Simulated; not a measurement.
# How ZnS (Wurtzite-2H) absorbs and reflects light

Wanted: where ZnS (Wurtzite-2H) starts to absorb, how strongly, and its refractive index. The cell comes from an older database entry, whose edges can differ from later determinations, mostly by under a per cent.

Main program and level: unnamed code; DFT, PBE, plane-wave PAW, default files, scalar-relativistic, independent-particle optical response without local fields.

The database entry behind the starting cell differs from later determinations by our own check (about 0.4 % short), so it need not match the best structure at ambient conditions.

## Step 1: Starting point

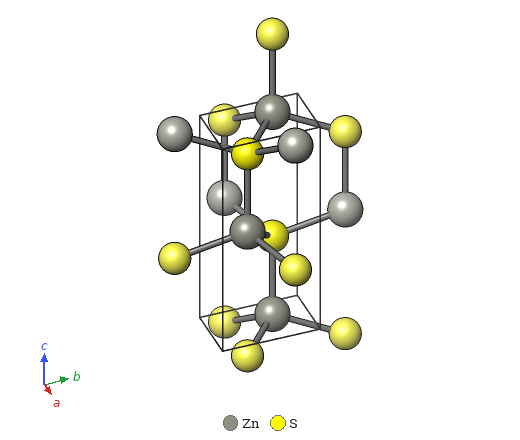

The cell as given, slightly off an axis (zinc grey, sulfur yellow). Some periodic images of atoms are drawn too.

## Step 2: Ground state and bands

First the ground state: is it a metal or has it a gap?

This step: DFT, PBE, plane-wave PAW, default files, scalar-relativistic, ground state.

Contents of input.yaml:

```yaml
crystal:
  lattice:
    - [3.811, 0.0, 0.0]
    - [-1.9055, 3.3004228138, 0.0]
    - [0.0, 0.0, 6.234]
  atoms:
    - { symbol: Zn, position: [0.6666666667, 0.3333333333, 0.5] }
    - { symbol: Zn, position: [0.3333333333, 0.6666666667, 0.0] }
    - { symbol: S, position: [0.6666666667, 0.3333333333, 0.885] }
    - { symbol: S, position: [0.3333333333, 0.6666666667, 0.385] }
kpoints:
  mp_grid: { grid: [7, 7, 4] }
  band_path:
    path:
      - [[0.0, 0.0, 0.0], [0.5, 0.0, 0.0], [0.33333333, 0.33333333, 0.0], [0.0, 0.0, 0.0], [0.0, 0.0, 0.5], [0.5, 0.0, 0.5], [0.33333333, 0.33333333, 0.5], [0.0, 0.0, 0.5]]
      - [[0.5, 0.0, 0.5], [0.5, 0.0, 0.0]]
      - [[0.33333333, 0.33333333, 0.0], [0.33333333, 0.33333333, 0.5]]
    npoints: 5
scf:
  occupations: { method: fermi_dirac, width: 0.05 }
  n_extra_bands: 8
hamiltonian:
  xc: pbe
  pseudopotentials: { kind: paw }
output:
  forces: true
  stress: true
  populations: true
  write_bands: true
```

The run is started by

```console
dft run input.yaml --threads 4 --pin off --max-ram 8192MiB --backend cpu --events-out ev --progress --plain --runs-dir out
```

Numbers of over 12 decimals in the logs are rounded to 6 here.

What it wrote:

```text
scf.n_extra_bands = 8 over 18 filled bands (N_el = 36.0): the run solves 26 bands
Engine: dft, aarch64-unknown-linux-gnu
Pseudopotentials: kind: paw
Pseudopotential: Zn, paw, valence charge 12, recommended cutoff 420 eV (normal), Zn.paw
Pseudopotential: S, paw, valence charge 6, recommended cutoff 420 eV (normal), S.paw
Functional definition: PBE
  parameter kappa = 0.804
  parameter beta = 0.066725
  exchange = pbe_x(kappa = kappa, mu = beta*pi^2/3)
  correlation = pbe_c(beta = beta)
Crystal: 4 atoms, lattice volume = 78.411 Å³
Basis set: ecut = 420 eV, 1521 PW (Γ), exchange–correlation on 54×54×90 points (8 copies of the dense FFT grid, shifted against one another)
Bands: 26, of which v1, the nominal top of the filled ones, is band 18 counted from 1 (17 counted from 0)
Symmetry: 12 space group operations
Space group: P63mc (ITA 186), of the structure as read, at distance tolerance 4.3e-5 Å
k-points: 24 of 196 (time reversal used)
Non-local potential: Zn, projectors of the file, l = 0: 2, l = 1: 2, l = 2: 3, l = 3: 1
Non-local potential: S, projectors of the file, l = 0: 2, l = 1: 2, l = 2: 2
PAW form: soft (Blöchl's): semilocal exchange-correlation on the pseudo side does not see the compensation charge
PAW one-centre angular grid: Zn, 590 points (default); XC on 64 Gauss nodes
PAW one-centre angular grid: S, 110 points (default); XC on 64 Gauss nodes
Initial density: superposition of atomic densities (neutral atoms: chi_scale 0, normalization atom), corrected by the library's trained network
Initial wavefunctions: pseudopotential atomic-orbital guess
Functional: x = pbe(κ = 0.804, μ = 0.219515), c = pbe(β = 0.066725)
SCF iter   1: F=—  HF=-8445.419545 eV  |F-HF|=—  |Δ(HF+E_count)|=         —  Δρ=4.69e-4  dr2=1.23e-4  ethr=1.77e-3  ⟨swp⟩=6.4  Hψ=3039  notcnv=0  defer=8
preconditioner: auto → Resta (q_TF=auto, 2.396 Å⁻¹)  ε∞=5.2  [insulator: Δε(μ)=2.243 eV  Ē_g=12.232 eV  σ=0.050 eV  W_gap=1.00  n_scr=22 (ndim 8)  ℏωp=25.2 eV  f_vac=0.040  D(μ)=0.00/eV (n_scr^D=0)  ε∞_Penn≈5.2]
SCF iter   2: F=—  HF=-8445.419692 eV  |F-HF|=—  |Δ(HF+E_count)|=   1.47e-4  Δρ=4.63e-4  dr2=1.38e-4  ethr=3.41e-7  ⟨swp⟩=2.6  Hψ=1351  notcnv=0  defer=21
SCF iter   3: F=—  HF=-8445.419733 eV  |F-HF|=—  |Δ(HF+E_count)|=   4.08e-5  Δρ=2.07e-4  dr2=3.23e-5  ethr=3.41e-7  ⟨swp⟩=2.8  Hψ=999  notcnv=0  defer=21
SCF iter   4: F=—  HF=-8445.419713 eV  |F-HF|=—  |Δ(HF+E_count)|=   2.04e-5  Δρ=8.95e-5  dr2=7.04e-6  ethr=8.97e-8  ⟨swp⟩=2.0  Hψ=991  notcnv=0  defer=21
SCF iter   5: F=—  HF=-8445.419711 eV  |F-HF|=—  |Δ(HF+E_count)|=   1.88e-6  Δρ=3.26e-5  dr2=7.58e-7  ethr=1.96e-8  ⟨swp⟩=2.0  Hψ=943  notcnv=0  defer=21
SCF iter   6: F=-8445.419711 eV  HF=-8445.419711 eV  |F-HF|=1.65e-8  |Δ(HF+E_count)|=   3.72e-7  Δρ=1.16e-5  dr2=8.38e-8  ethr=2.78e-10  ⟨swp⟩=6.7  Hψ=2990  notcnv=0
SCF 1 converged in 6 iterations: F = -8445.419711 eV  dr2 = 8.38e-8
  greatest PAW one-centre occupation: 0.984 electrons in one spin orbital (limit 2), on the Zn atom at site 1 (counted from 0), in its partial waves of l = 2
NSCF: frozen V_eff on 48 k-points
SCF converged after 6 iterations
Free energy (F): -8445.419711 eV
Harris-Foulkes:  -8445.419711 eV  (|F-HF|=1.65e-8)
Internal energy: -8445.419711 eV  (E = F + TS)
E sigma→0 (E₀):  -8445.419711 eV
Fermi energy:    7.018779 eV
--- Per-component energies (eV) ---
  E_band       = 12.314033
  E_kinetic    = 477.248320
  E_local      = -4081.379047  (includes V_loc(G=0)·N_el)
  E_nonlocal   = 1285.435440
  E_hartree    = 1707.476862
  E_xc         = -469.098615
  E_vxc        = -279.504245  (∫ρ·V_xc dr)
  E_paw        = -4856.938511  (= ΣΔE_a)
  E_vpaw       = -804.433698  (= ΣTr[D̂ρ^β])
  E_aug_tail   = -0.000743  (compensation charges beyond the density's cutoff)
  E_ewald      = -2508.163419
  E_smearing   = -0.000000  (= −TS)
  E_closure    = -0.000000  (closes the sum)
  Σ components = -8445.419711   (vs F -8445.419711, Δ=0.00e0)
--- Forces (eV/Å), atoms counted from 1 ---
  atom   1  Zn    -0.00000000     0.00000000     0.31975384
  atom   2  Zn    -0.00000000    -0.00000000     0.31975384
  atom   3  S     -0.00000000     0.00000000    -0.31976477
  atom   4  S     -0.00000000    -0.00000000    -0.31976477
  max |Σ_I F_I| component: 2.19e-5 eV/Å
--- Stress (GPa, compression-positive) ---
        3.012243       0.000000       0.000000
        0.000000       3.012243       0.000000
        0.000000      -0.000000       0.976020
  P = ⅓ Tr σ = 2.3335 GPa (23.335 kbar)
--- Band table (eV; the first three rows and the last of 24) ---
  k-point 0: bands = [... 14 lower, 5.0091, 5.8555, 5.8555, 5.8663, 8.1139, 8.8582, 12.1425, 12.1425, ... 4 higher]
  k-point 1: bands = [... 14 lower, 5.1244, 5.1244, 5.7219, 5.7219, 8.9907, 9.0230, 12.1082, 12.2298, ... 4 higher]
  k-point 2: bands = [... 14 lower, 5.4142, 5.4142, 5.4142, 5.4142, 9.3742, 9.3742, 12.5692, 12.5692, ... 4 higher]
  k-point 23: bands = [... 14 lower, 2.9511, 2.9511, 4.5752, 4.5752, 10.3725, 10.3725, 12.3300, 12.3300, ... 4 higher]
--- Löwdin populations: 4 sites ---
  site symbol       q [e]
     0     Zn     10.7166
     1     Zn     10.7166
     2      S      7.0875
     3      S      7.0875
  spilling = 0.010886 (of n_electrons = 36.000000)
```

It took 2.6 s on 4 threads of Arm Neoverse V1, shared host; peak memory 0.37 GiB; 9.5 s of CPU time.

Numbers from this step:

* free energy: -8445.4197 eV
* Fermi energy: 7.019 eV
* gap by band count: 2.248 eV
* electrons: 36
* symmetry operations: 12
* pressure: 2.334 GPa
* gap on the k-mesh: 2.248 eV
* volume: 78.41 Å³
* gap on the path: 2.248 eV
* least direct gap on the path: 2.248 eV

There is a gap, 2.25 eV on the path, so no carriers' term is needed. The cell is left with a pressure of 2.3 GPa and forces up to 0.32 eV/Å, as it stands unrelaxed at this level.

Electronic bands along the path, in eV, zero at the Fermi level; v1 is the highest filled band, c1 the lowest empty one:

| point | v4 | v3 | v2 | v1 | c1 | c2 | c3 | c4 |
| --- | --- | --- | --- | --- | --- | --- | --- | --- |
| Γ | -2.01 | -1.16 | -1.16 | -1.15 | 1.09 | 1.84 | 5.12 | 5.12 |
| M | -4.31 | -3.40 | -2.71 | -2.13 | 2.46 | 3.11 | 4.02 | 5.96 |
| K | -5.02 | -3.36 | -3.36 | -3.36 | 3.31 | 4.76 | 4.76 | 6.73 |
| Γ | -2.01 | -1.16 | -1.16 | -1.15 | 1.09 | 1.84 | 5.12 | 5.12 |
| A | -1.60 | -1.60 | -1.60 | -1.60 | 2.35 | 2.35 | 5.55 | 5.55 |
| L | -2.81 | -2.81 | -2.68 | -2.68 | 2.46 | 2.46 | 3.98 | 3.98 |
| H | -4.26 | -4.26 | -2.41 | -2.41 | 3.38 | 3.38 | 5.32 | 5.32 |
| A | -1.60 | -1.60 | -1.60 | -1.60 | 2.35 | 2.35 | 5.55 | 5.55 |
| jump to L | -2.81 | -2.81 | -2.68 | -2.68 | 2.46 | 2.46 | 3.98 | 3.98 |
| M | -4.31 | -3.40 | -2.71 | -2.13 | 2.46 | 3.11 | 4.02 | 5.96 |
| jump to K | -5.02 | -3.36 | -3.36 | -3.36 | 3.31 | 4.76 | 4.76 | 6.73 |
| H | -4.26 | -4.26 | -2.41 | -2.41 | 3.38 | 3.38 | 5.32 | 5.32 |

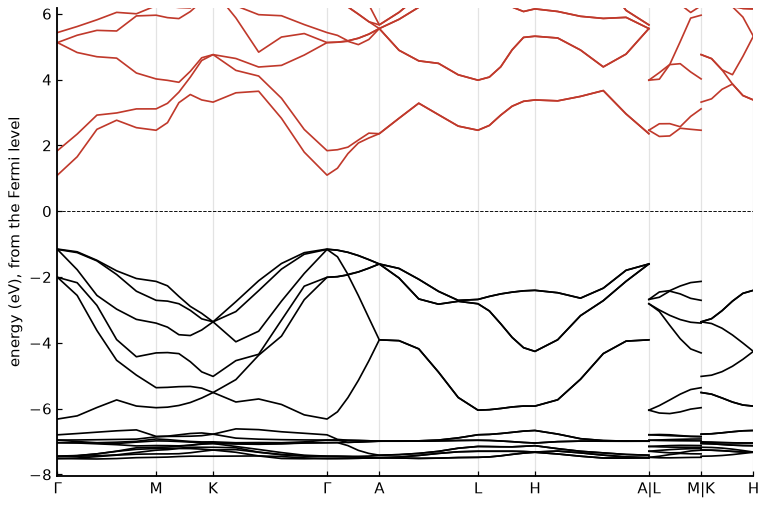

Electronic bands along the path; lines of filled and empty bands in two colours.

## Step 3: Spectrum

With the density converged, the vertical transitions are summed over the zone.

This step: DFT, PBE, plane-wave PAW, default files, scalar-relativistic, independent-particle optical response without local fields.

input.yaml, the sections that differ from step 2:

```yaml
kpoints:
  mp_grid: { grid: [7, 7, 4] }
scf:
  occupations: { method: fixed }
output:
  optics:
    e_range: [0, 14]
    de: 0.05
    sigma: 0.1
    nscf_kmesh: { grid: [9, 9, 4] }
    bands: { spectra_wanted_up_to: 14 }
# crystal, hamiltonian: as in step 2
```

What it wrote:

```text
[...]
Crystal: 4 atoms, lattice volume = 78.411 Å³
Basis set: ecut = 420 eV, 1521 PW (Γ)
Bands: 22, of which v1, the nominal top of the filled ones, is band 18 counted from 1 (17 counted from 0)
Symmetry: 12 space group operations
[...]
k-points: 24 of 196 (time reversal used)
[...]
SCF iter   1: F=—  HF=-8445.419443 eV  |F-HF|=—  |Δ(HF+E_count)|=         —  Δρ=4.95e-4  dr2=1.60e-4  ethr=1.77e-3  ⟨swp⟩=5.1  Hψ=2267  notcnv=0  defer=48
[...]
SCF iter   9: F=-8445.419758 eV  HF=-8445.419758 eV  |F-HF|=1.46e-11  |Δ(HF+E_count)|=  1.27e-10  Δρ=1.11e-7  dr2=6.88e-12  ethr=1.00e-12  ⟨swp⟩=2.3  Hψ=2154  notcnv=0
SCF 1 converged in 9 iterations: F = -8445.419758 eV  dr2 = 6.88e-12
[...]
NSCF: frozen V_eff on 36 k-points
[...]
output.optics: what the bands over the 44 summed would add to eps1, eps2 and the energy-loss function is held between a lower and an upper bound (8 Lanczos steps). eps1, eps2 and their loss function (loss_summed_bands) are given on every row as the summed bands alone make them. Along an axis, on a row where the two bounds hold the loss function to about 1 % of the greater of itself and 0.5 % of |1/eps|, its cell (loss_completed) is given, with the completed eps1 and eps2 that it is formed of (a cell that is left empty reads nan in the table and null in the record). The two bounds hold it so along every axis on all 281 rows up to 14.000 eV. [rest of the remark cut]
SCF converged after 9 iterations
Free energy (F): -8445.419758 eV
[...]
Internal energy: -8445.419758 eV  (E = F + TS)
E sigma→0 (E₀):  -8445.419758 eV
Fermi energy:    5.866352 eV
[...]
--- Band table (eV; the first three rows and the last of 24) ---
  k-point 0: bands = [... 14 lower, 5.0091, 5.8555, 5.8555, 5.8664, 8.1138, 8.8582, 12.1425, 12.1425]
  k-point 1: bands = [... 14 lower, 5.1245, 5.1245, 5.7220, 5.7220, 8.9907, 9.0230, 12.1082, 12.2298]
  k-point 2: bands = [... 14 lower, 5.4142, 5.4142, 5.4142, 5.4142, 9.3741, 9.3741, 12.5692, 12.5692]
  k-point 23: bands = [... 14 lower, 2.9511, 2.9511, 4.5752, 4.5752, 10.3724, 10.3724, 12.3300, 12.3300]
```

Wall time 49 s (4 threads); peak memory 0.83 GiB; 3.2 min of CPU time.

This step gave:

* electronic dielectric constant ε∞, mean over x, y and z (by symmetry where fewer were run): 6.247
* absorption onset, first axis (α over 10⁴ cm⁻¹, or the direct gap if that lies higher): 2.294 eV
* main peak of Im epsilon, first axis: 6.95 eV
* photocurrent from vertical transitions in a film 500 nm thick on a perfect mirror (two passes), AM1.5G, no front reflection, all carriers collected: 8.875 mA/cm²
* least direct gap on the mesh: 2.247 eV
* bands summed: 44
* spectra valid up to: 21.88 eV
* program's estimate of the k-sum error in Im epsilon: 0.06 %
* electrons in the f-sum: 16.45

The Im ε has structure finer than the step of the table below, so its rows give means over 0.5 eV, whole bins alone (the curve runs from 0 to 14 eV). Peaks (eV: height): E ∥ x or y 5.40: 12.2, 5.85: 12.3, 6.95: 12.8; E ∥ z 5.20: 11.8, 6.70: 12.9.

Table of Im ε by photon energy; means over each step:

| photon energy (eV) | E ∥ x or y | E ∥ z |
| --- | --- | --- |
| 1.5 | 0 | 0 |
| 2.0 | 0.0134 | 0.0193 |
| 2.5 | 0.578 | 0.696 |
| 3.0 | 0.977 | 1.18 |
| 3.5 | 1.27 | 1.53 |
| 4.0 | 3.10 | 2.07 |
| 4.5 | 4.70 | 5.73 |
| 5.0 | 7.91 | 11.2 |
| 5.5 | 11.1 | 11.5 |
| 6.0 | 10.3 | 7.14 |
| 6.5 | 9.21 | 9.58 |
| 7.0 | 11.3 | 10.9 |
| 7.5 | 7.91 | 6.62 |
| 8.0 | 6.19 | 6.06 |
| 8.5 | 5.88 | 5.58 |
| 9.0 | 3.79 | 3.70 |
| 9.5 | 3.23 | 3.00 |
| 10.0 | 3.30 | 3.38 |
| 10.5 | 2.90 | 2.98 |
| 11.0 | 1.93 | 1.97 |
| 11.5 | 1.55 | 1.59 |
| 12.0 | 1.44 | 1.47 |
| 12.5 | 1.14 | 1.09 |
| 13.0 | 1.07 | 1.05 |
| 13.5 | 0.922 | 0.978 |

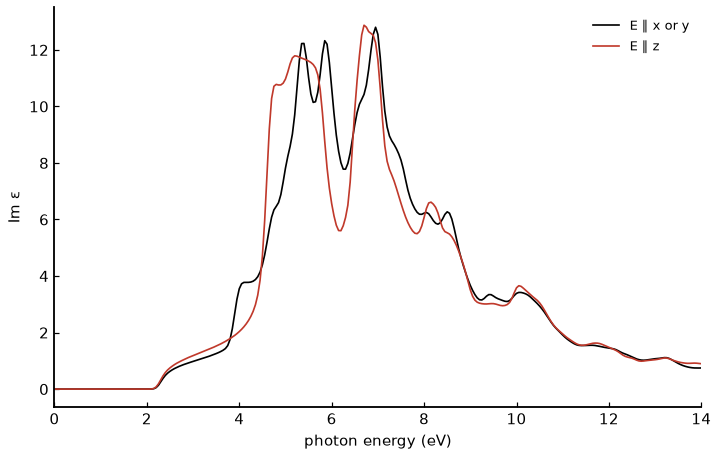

Im ε, plotted against photon energy.

Re ε against photon energy:

| photon energy (eV) | E ∥ x or y | E ∥ z |
| --- | --- | --- |
| 0 | 6.23 | 6.28 |
| 1 | 6.40 | 6.46 |
| 2 | 7.11 | 7.22 |
| 3 | 8.06 | 8.14 |
| 4 | 10.3 | 10.0 |
| 5 | 10.8 | 8.97 |
| 6 | 1.75 | 1.34 |
| 7 | -0.606 | -2.19 |
| 8 | -1.68 | -0.553 |
| 9 | -2.89 | -2.80 |
| 10 | -1.44 | -1.02 |
| 11 | -2.02 | -1.90 |
| 12 | -1.24 | -1.27 |
| 13 | -0.791 | -0.681 |
| 14 | -0.559 | -0.551 |

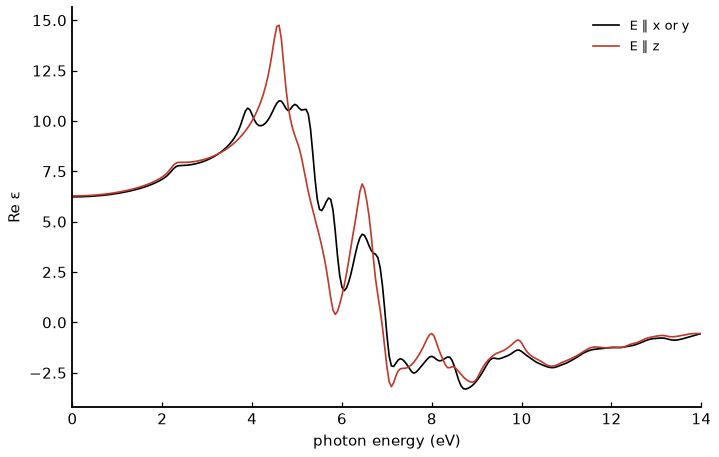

Re ε, plotted against photon energy.

[end of part 1 of 2]

[Logs are printed without paths, hosts, clocks, repeated set-up lines and the standing remarks that a program may print on its own settings, such as how far it seeks lower states.]

[Hosts, paths, dates, database ids (printed as entryN), source tags and the programs' standing remarks are cut or masked in the printed files.]
